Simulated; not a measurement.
System: Li₃Bi, space group Fm-3m (No. 225).

Starting cell:
```
CELL_PARAMETERS angstrom
0.00000 3.35069 3.35069
3.35069 0.00000 3.35069
3.35069 3.35069 0.00000
ATOMIC_POSITIONS crystal
Li 0.75000 0.75000 0.75000
Li 0.50000 0.50000 0.50000
Li 0.25000 0.25000 0.25000
Bi 0.00000 0.00000 0.00000
```

Calculation: Born effective charges by linear response at the zone centre, in units of the proton charge, Cartesian axes of the given cell; DFT, r2SCAN, plane waves, PAW. Level: r2SCAN, no spin polarisation.

periodic directions 3; potentials PAW; wave cutoff 500 eV; k mesh 6×6×6.

Predict the mean Born effective charge of each atom. The cases: Li 1; Li 2; Li 3; Bi.

The largest in size is that of Bi, −2.98 e, and the charges add up to 0.00 e. The charges are isotropic.

| atom | mean Born effective charge (e) |
| --- | --- |
| Li 1 | 0.719 |
| Li 2 | 1.539 |
| Li 3 | 0.719 |
| Bi | −2.977 |

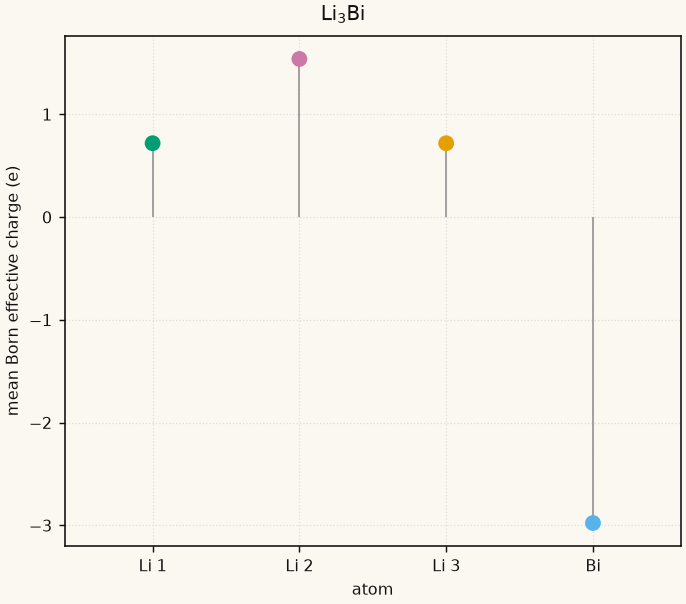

The run behind this (4 atoms in its input) took 61 s (wall time) on 2 threads of AMD EPYC 7R13 (Zen 3), with a peak memory of 1.3 GiB. The host was shared with other jobs. The program was a development build.
